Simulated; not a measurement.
# Lattice dynamics of SrNbO3 (Pm-3m), part 2 of 3

Wanted: phonon frequencies of SrNbO3 (Pm-3m) and what follows from them.

DFT PBEsol, scalar-relativistic, plane waves, PAW; PAW set soft_1.

So far: Set-up; Bringing the structure to rest. The relaxed cell has a = 4.018 Å (conventional setting).

## Step 3: Tight relaxation

Phonons need a cell at rest on their own settings, so the relaxation is repeated with tight tolerances on forces and stress on the k mesh and occupations of the first response run.

input.yaml reads:

```yaml
crystal:
  lattice:
    - [4.0183911602, 0.0, 0.0]
    - [0.0, 4.0183911602, 0.0]
    - [0.0, 0.0, 4.0183911602]
  atoms:
    - { symbol: Sr, position: [0.5, 0.5, 0.5] }
    - { symbol: Nb, position: [0.0, 0.0, 0.0] }
    - { symbol: O, position: [0.0, 0.5, 0.0] }
    - { symbol: O, position: [0.0, 0.0, 0.5] }
    - { symbol: O, position: [0.5, 0.0, 0.0] }
kpoints:
  mp_grid: { grid: [12, 12, 12] }
hamiltonian:
  xc: pbesol
  pseudopotentials: { kind: paw, paw: { folder: soft_1 }, xc_functional: pbe }
scf:
  occupations: { method: methfessel_paxton, width: 0.2 }
output:
  forces: true
  stress: true
  eigenvalues: true
  write_density: true
  write_potential: true
  elf: true
  volumetric_format: npy
relax:
  adjacent_minimum: "off"
  f_tol: 0.001
  max_steps: 60
  cell: { stress_tol: 0.01 }
```

Launch:

```console
$ dft run input.yaml --threads 4 --pin off --max-ram 10240MiB --backend cpu --events-out ev --progress --plain --runs-dir out
```

Numbers of over 12 decimals in the logs are rounded to 6 here.

The log of the run:

```text
[...]
Crystal: 5 atoms, lattice volume = 64.887 Å³
Basis set: ecut = 420 eV, 1309 PW (Γ), exchange–correlation on 54×54×54 points (8 copies of the dense FFT grid, shifted against one another)
Bands: 26, of which v1, the nominal top of the filled ones, is band 21 counted from 1 (20 counted from 0)
Symmetry: 48 space group operations
[...]
k-points: 84 of 1728
[...]
--- Relaxed structure (3 steps of the walk, 3 accepted, 1 SCFs on fresh bases) ---
[...]
cell:  # Å, volume = 64.8674 Å³
    - [4.017990, 0, 0.0]
    - [0, 4.017990, 0.0]
    - [0.0, 0.0, 4.017990]
  atoms:
    - { symbol: Sr, position: [0.5, 0.5, 0.5] }
    - { symbol: Nb, position: [0, 0, 0] }
    - { symbol: O, position: [0, 0.5, 0] }
    - { symbol: O, position: [0, 0, 0.5] }
    - { symbol: O, position: [0.5, 0, 0] }
[key lines of the parts left out:]
SCF converged after 11 iterations
Free energy (F): -9677.217447 eV
Fermi energy:    13.704803 eV
P = ⅓ Tr σ = -0.0011 GPa (-0.011 kbar)
```

It took 5.5 s on 4 threads of Intel Xeon 6975P-C (Granite Rapids), shared host; peak memory 0.52 GiB.

Little changed from the start: no atom moved by 0.005 Å and no cell edge by 0.1 %.

Numbers from this step:

```
pressure        : -0.001103 GPa
volume per atom : 12.97 Å³
```

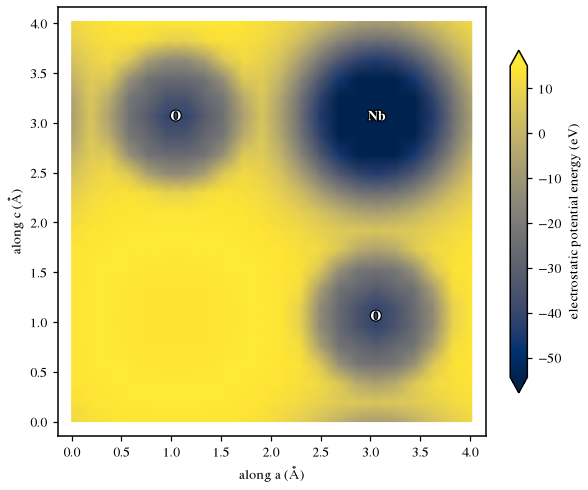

Electrostatic potential energy in the ac plane at fractional y = 0.000, with atoms of Nb and O within 0.2 Å of it. With pseudopotentials it is smooth inside the atoms' cores, unlike the true potential. The map starts off the cell's origin, so that atoms lie inside it.

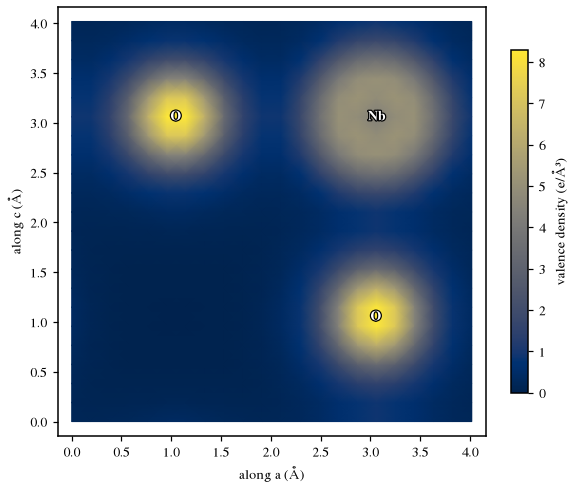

Valence density in the ac plane at fractional y = 0.000, with atoms of Nb and O within 0.2 Å of it. It is the smooth field of the valence electrons, not physical close to the nuclei. The map starts off the cell's origin, so that atoms lie inside it.

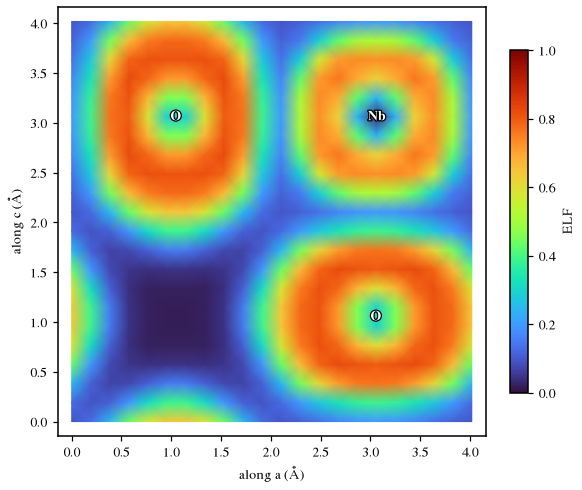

ELF in the ac plane at fractional y = 0.000, with atoms of Nb and O within 0.2 Å of it. It is the smooth field of the valence electrons, not physical close to the nuclei. The map starts off the cell's origin, so that atoms lie inside it.

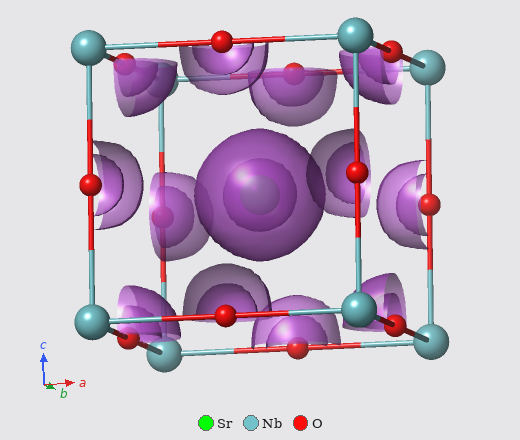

Surface of ELF = 0.78.

The forces vanish by symmetry and the pressure is -0.001 GPa, within the tolerances set. The cell now holds 12.97 Å³/atom.

## Step 4: Zone-centre response

The zone centre comes first: it holds the modes that light can see, as far as symmetry allows. No field response is asked, since the mesh shows no gap.

input.yaml, the sections that differ from step 3:

```yaml
crystal:
  lattice:
    - [4.0179897552, 0.0, 0.0]
    - [0.0, 4.0179897552, 0.0]
    - [0.0, 0.0, 4.0179897552]
  atoms:
    - { symbol: Sr, position: [0.5, 0.5, 0.5] }
    - { symbol: Nb, position: [0.0, 0.0, 0.0] }
    - { symbol: O, position: [0.0, 0.5, 0.0] }
    - { symbol: O, position: [0.0, 0.0, 0.5] }
    - { symbol: O, position: [0.5, 0.0, 0.0] }
output:
  eigenvalues: true
phonons:
  method: dfpt
# kpoints, hamiltonian, scf: as in step 3
# relax: removed
```

The log of the run:

```text
zone centre: on kpoints.mp_grid the ground state, and the responses unless they are solved on pairs of k-points, stand on 343 of the mesh's 1728 k-points, reduced under 8 symmetry operations, with k and −k counted as one. Each operation leaves every solved displacement unchanged or reverses it
[...]
Crystal: 5 atoms, lattice volume = 64.867 Å³
Basis set: ecut = 420 eV, 1309 PW (Γ), exchange–correlation on 54×54×54 points (8 copies of the dense FFT grid, shifted against one another)
Bands: 26, of which v1, the nominal top of the filled ones, is band 21 counted from 1 (20 counted from 0)
Symmetry: 48 space group operations
k-points: 343 of 1728 (irreducible under 8 space group operations)
[...]
SCF iter   1: F=—  HF=-9677.812313 eV  |F-HF|=—  |Δ(HF+E_count)|=         —  Δρ=5.71e-2  dr2=2.37e0  ethr=3.10e-3  ⟨swp⟩=7.2  Hψ=109809  notcnv=0
[...]
SCF iter  12: F=-9677.217447 eV  HF=-9677.217447 eV  |F-HF|=3.64e-12  |Δ(HF+E_count)|=  7.28e-12  S|Δr|=    0.00e0  Δρ=3.33e-8  dr2=5.76e-13  ethr=1.00e-12  ⟨swp⟩=13.0  Hψ=54593  notcnv=0
SCF 1 converged in 12 iterations: F = -9677.217447 eV  dr2 = 5.76e-13
[...]
DFPT response loops at Γ: preconditioner auto → Kerker (q_TF=auto, 2.527 Å⁻¹) (partly filled bands, converged f_vac=0.001); β = 1.00, the filter's whole step (`scf.mixing.beta` (0.50) is not read by the response loops under this deck's `scf.mixing.preconditioner`; to damp them name `kerker` or `kerker_dos`, under which they read `scf.mixing.beta`, and type it under 1.00, their step now; both keys bind the ground state too); Broyden in place of MSR1
SCF converged after 12 iterations
[...]
Free energy (F): -9677.217447 eV
[...]
Internal energy: -9677.220363 eV  (E = F + TS)
E sigma→0 (E₀):  -9677.218176 eV
Entropy (-TS):   0.002915 eV (0.583 meV/atom)
Fermi energy:    13.704802 eV
[...]
--- Band table (eV; the first three rows and the last of 343) ---
  k-point 0: bands = [... 17 lower, 9.5727, 9.5727, 9.5727, 12.3868, 12.3868, 12.3868, 15.2652, 15.2652, ... 6 higher]
  k-point 1: bands = [... 17 lower, 9.3154, 9.5383, 9.5383, 12.4051, 12.5895, 12.5895, 15.3649, 15.3810, ... 6 higher]
  k-point 2: bands = [... 17 lower, 8.7495, 9.4766, 9.4766, 12.4563, 13.1034, 13.1034, 15.6423, 15.6955, ... 6 higher]
  k-point 342: bands = [... 17 lower, 9.9677, 9.9677, 9.9677, 16.3855, 16.3855, 16.3855, 16.5752, 16.5752, ... 6 higher]
--- Phonons (Γ-DFPT): 4 representative perturbations + reference, on 343 of 1728 k-points (Σ response iterations 12) ---
  k mesh reduced under 8 symmetry operations, with k and −k counted as one. Each operation leaves every solved displacement unchanged or reverses it
  ASR residual: 3.404e-4 → 0.000e0 eV/Å²; symmetrization residual: 3.625e-6 eV/Å²
  ASR residual per site (eV/Å²): 9.80e-6 3.40e-4 2.42e-4 2.42e-4 2.42e-4
  Γ frequencies (cm⁻¹): 0.00 0.00 0.00 88.68 88.68 88.68 290.53 290.53 290.53 360.02 360.02 360.02 618.14 618.14 618.14
  non-analytic LO–TO correction: not included (Born effective charges unavailable; polar crystals: no LO–TO splitting at Γ)
```

Elapsed: 36 s, on 4 threads; peak memory 2 GiB.

In the SCF lines HF is the Harris–Foulkes energy and dr2 the Hartree energy of the density residual, in eV; the loop may stop once dr2 is under the threshold and the program's other checks hold. Hψ counts applications of the Hamiltonian.

Numbers from this step:

| Quantity | Value |
| --- | --- |
| sum-rule residual before enforcement | 3.40e-4 eV/Å² |
| point group | m-3m |
| highest optical mode at the zone centre (no LO-TO term) | 618.1 cm⁻¹ |
| lowest optical zone-centre mode | 88.68 cm⁻¹ |

Patterns of degenerate modes are one choice out of their space. The modes at Γ (shares of kinetic energy by element, %):

```tsv
mode	frequency (cm⁻¹)	symmetry	Sr %	Nb %	O %
1	0.0	acoustic	38	41	21
2	0.0	acoustic	38	41	21
3	0.0	acoustic	38	41	21
4	88.7	T1u	61	21	18
5	88.7	T1u	61	21	18
6	88.7	T1u	61	21	18
7	290.5	T2u	0	0	100
8	290.5	T2u	0	0	100
9	290.5	T2u	0	0	100
10	360.0	T1u	1	33	67
11	360.0	T1u	1	33	67
12	360.0	T1u	1	33	67
13	618.1	T1u	0	6	94
14	618.1	T1u	0	6	94
15	618.1	T1u	0	6	94
```

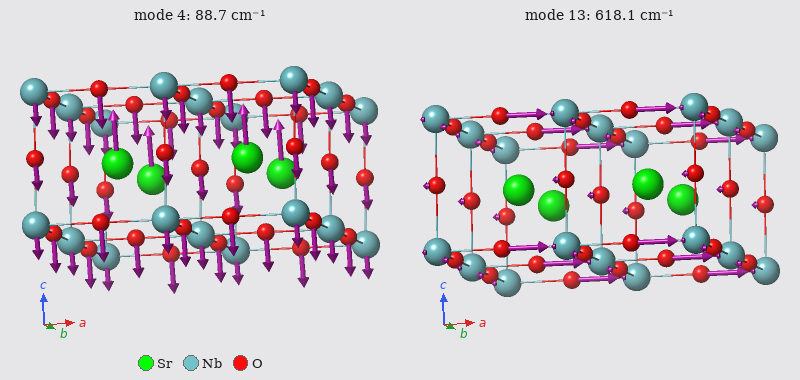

Displacement patterns of modes 4 and 13 at Γ; arrows are exaggerated. 2×2×1 cells are drawn. Some periodic images of atoms are drawn too.

Before it was imposed, the acoustic sum rule was missed by 3.4e-4 eV/Å². Small misses are needed for a sound result but don't prove that mesh and cutoff are converged. The lowest optical mode is real, 88.7 cm⁻¹.

## Step 5: Response at finite wavevector

Stability and thermal properties need the whole zone. Linear response on a 4×4×4 q mesh gives force constants as far as a supercell of that size would.

Changes to input.yaml since step 4:

```diff
@@ -22 +22,8 @@
   method: dfpt
+  qmesh: [4, 4, 4]
+  temperatures: { t_max: 1000, t_step: 50 }
+  qpath:
+    path:
+      - [[0.0, 0.0, 0.0], [0.0, 0.5, 0.0], [0.5, 0.5, 0.0], [0.0, 0.0, 0.0], [0.5, 0.5, 0.5], [0.0, 0.5, 0.0]]
+      - [[0.5, 0.5, 0.5], [0.5, 0.5, 0.0]]
+    npoints: 10
```

The log of the run:

```text
[...]
Crystal: 5 atoms, lattice volume = 64.867 Å³
Basis set: ecut = 420 eV, 1309 PW (Γ), exchange–correlation on 54×54×54 points (8 copies of the dense FFT grid, shifted against one another)
Bands: 26, of which v1, the nominal top of the filled ones, is band 21 counted from 1 (20 counted from 0)
Symmetry: 48 space group operations
k-points: 84 of 1728
[...]
SCF iter   1: F=—  HF=-9677.812092 eV  |F-HF|=—  |Δ(HF+E_count)|=         —  Δρ=5.71e-2  dr2=2.37e0  ethr=3.10e-3  ⟨swp⟩=7.2  Hψ=26855  notcnv=0
[...]
SCF iter  11: F=-9677.217447 eV  HF=-9677.217447 eV  |F-HF|=7.28e-12  |Δ(HF+E_count)|=  2.35e-10  S|Δr|=    0.00e0  Δρ=1.47e-7  dr2=9.70e-12  ethr=1.00e-12  ⟨swp⟩=12.6  Hψ=16268  notcnv=0
SCF 1 converged in 11 iterations: F = -9677.217447 eV  dr2 = 9.70e-12
[...]
phonons: the bands overlap, so this run is a metal and interpolates without the dipole-dipole term. If the crystal is really an insulator or semiconductor, its LO-TO splitting is missing
NSCF: frozen V_eff on 84 k-points
[...]
DFPT response loops at q = (0, 0, 0) (fractional): preconditioner auto → Kerker (q_TF=auto, 2.527 Å⁻¹) (partly filled bands, converged f_vac=0.001); β = 1.00, the filter's whole step (`scf.mixing.beta` (0.50) is not read by the response loops under this deck's `scf.mixing.preconditioner`; to damp them name `kerker` or `kerker_dos`, under which they read `scf.mixing.beta`, and type it under 1.00, their step now; both keys bind the ground state too); Broyden in place of MSR1
[...]
SCF converged after 11 iterations
[...]
Free energy (F): -9677.217447 eV
[...]
Internal energy: -9677.220363 eV  (E = F + TS)
E sigma→0 (E₀):  -9677.218176 eV
Entropy (-TS):   0.002915 eV (0.583 meV/atom)
Fermi energy:    13.704802 eV
[...]
--- Band table (eV; the first three rows and the last of 84) ---
  k-point 0: bands = [... 17 lower, 9.5727, 9.5727, 9.5727, 12.3868, 12.3868, 12.3868, 15.2652, 15.2652, ... 6 higher]
  k-point 1: bands = [... 17 lower, 9.3154, 9.5383, 9.5383, 12.4051, 12.5895, 12.5895, 15.3649, 15.3810, ... 6 higher]
  k-point 2: bands = [... 17 lower, 8.7495, 9.4766, 9.4766, 12.4563, 13.1034, 13.1034, 15.6423, 15.6955, ... 6 higher]
  k-point 83: bands = [... 17 lower, 9.9677, 9.9677, 9.9677, 16.3855, 16.3855, 16.3855, 16.5752, 16.5752, ... 6 higher]
--- Phonons (Γ-DFPT): 4 representative perturbations + reference (Σ response iterations 12) ---
  ASR residual: 3.270e-4 → 0.000e0 eV/Å²; symmetrization residual: 3.423e-6 eV/Å²
  ASR residual per site (eV/Å²): 2.67e-4 3.27e-4 2.35e-4 2.35e-4 2.35e-4
[...]
--- Phonons (arbitrary-q DFPT): 10 irreducible q on the 4×4×4 mesh ---
  q = [0.0000, 0.0000, 0.0000] (star 1, of the zone-centre solve; hermiticity 2.95e-7, symmetrization 6.43e-14): -0.00 0.00 0.00 88.68 88.68 88.68 290.53 290.53 290.53 360.02 360.02 360.02 618.14 618.14 618.14
  q = [0.0000, 0.0000, 0.2500] (star 6, 9 solved perturbations in 4536 linear systems a pass and spin channel, the states on 588 of 1728 k-point pairs; hermiticity 4.17e-7, symmetrization 6.95e-14): 57.51 57.51 96.28 96.28 105.53 178.79 278.56 278.56 302.54 343.53 343.53 414.64 610.83 610.83 650.58
[...]
q = [0.0000, 0.2500, -0.5000] (star 12, 15 solved perturbations on 588 of 1728 k-point pairs; hermiticity 2.45e-7, symmetrization 1.53e-10): 69.41 81.43 106.55 133.18 137.39 200.59 248.18 279.43 304.79 358.71 370.75 442.97 595.54 639.36 678.97
[...]
sum rule: each row above includes the acoustic sum rule's correction from the zone centre's row sums; it moved no ω² by more than (2.00 cm⁻¹)²
  mesh force constants: q→R imaginary residual 1.03e-18; ASR residual 3.270e-4 → 0.000e0 eV/Å²; symmetrization residual 2.487e-14 eV/Å²
  interpolated dispersion: 62 rows × 15 modes
  density of states and harmonic sums: on the 16×16×16 q-mesh, interpolated from the force constants of a 4×4×4 supercell (no non-analytic term)
  largest difference from the sums on the solved wave vectors: F 1.22e-2 eV, S 1.31e-5 and C_V 5.16e-6 eV/K
  zero-point energy: 0.285386 eV/cell   skipped modes (ω ≤ 0): 54, of them read as no rigid motion or as one in doubt: 51 (2.227e-1 modes/cell left out, lowest -95.32 cm⁻¹)   left out of the sums: 1.49e-2 of the cell's modes: C_V's classical limit lies that fraction below 3 k_B per atom; for a crystal, a wire or a layer, F and S can be off by more, and a phonons.interpolated_qmesh denser along its periods is the remedy for the sampling
```

Run time: 15 min. Hardware: 4 threads; peak memory 5.9 GiB.

Numbers from this step:

```
sum-rule residual before enforcement                    : 3.27e-4 eV/Å²
lowest frequency on the path                            : -95.32 cm⁻¹
highest frequency on the path or at a solved wavevector : 771.8 cm⁻¹
lowest mode on the q mesh (acoustic modes at Γ apart)   : -95.32 cm⁻¹
```

Frequencies (cm⁻¹) solved at each irreducible wavevector; negative means imaginary. Frequencies by wavevector, by row:

```tsv
q in reciprocal lattice units	star	mode 1	mode 2	mode 3	mode 4	mode 13	mode 14	mode 15
0 0 0	1	0	0	0	88.7	618.1	618.1	618.1
0 0 0.25	6	57.5	57.5	96.3	96.3	610.8	610.8	650.6
0 0 -0.5	3	70.5	70.5	110.6	110.6	603.2	603.2	635.1
0 0.25 0.25	12	66.7	79.1	102.3	117	603.4	643.4	656.2
0 0.25 -0.5	12	69.4	81.4	106.5	133.2	595.5	639.4	679
0 -0.5 -0.5	3	-95.3	69.6	92.1	92.1	587.9	640.4	709.9
0.25 0.25 0.25	8	81.8	81.8	92	147.5	642.5	642.5	661.6
0.25 0.25 -0.5	12	81.1	84.7	97.8	134.2	645	652.8	702.9
0.25 -0.5 -0.5	6	-94.5	84.9	94.8	94.8	659.3	673.4	739
-0.5 -0.5 -0.5	1	-92	-92	-92	97.5	691.6	691.6	771.8
```

Interpolated from a 4×4×4 q mesh. Phonon branches along the path, in cm⁻¹:

```tsv
point	branch 1	branch 2	branch 3	branch 4	branch 12	branch 13	branch 14	branch 15
Γ	0	0	0	89	360	618	618	618
X	70	70	111	111	458	603	603	635
M	-95	70	92	92	407	588	640	710
Γ	0	0	0	89	360	618	618	618
R	-92	-92	-92	98	397	692	692	772
X	70	70	111	111	458	603	603	635
jump to R	-92	-92	-92	98	397	692	692	772
M	-95	70	92	92	407	588	640	710
```

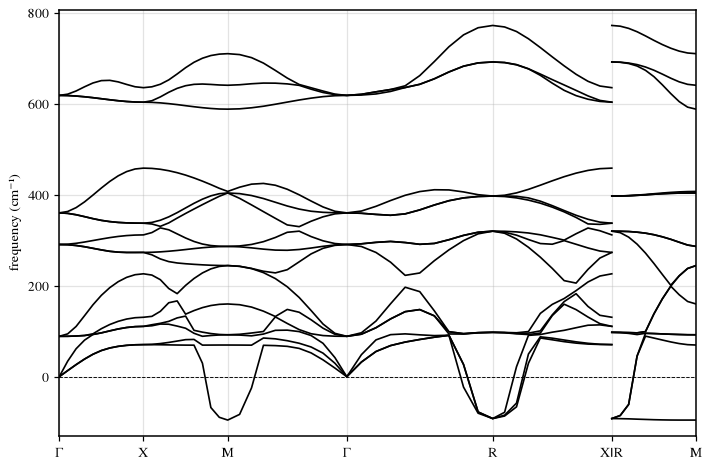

Phonon branches along the path.

(Part 2 of 3 ends here.)

[Logs are printed without paths, hosts, clocks, repeated set-up lines and the standing remarks that a program may print on its own settings, such as how far it seeks lower states.]

[Hosts, paths, dates, database ids (printed as entryN), source tags and the programs' standing remarks are cut or masked in the printed files.]
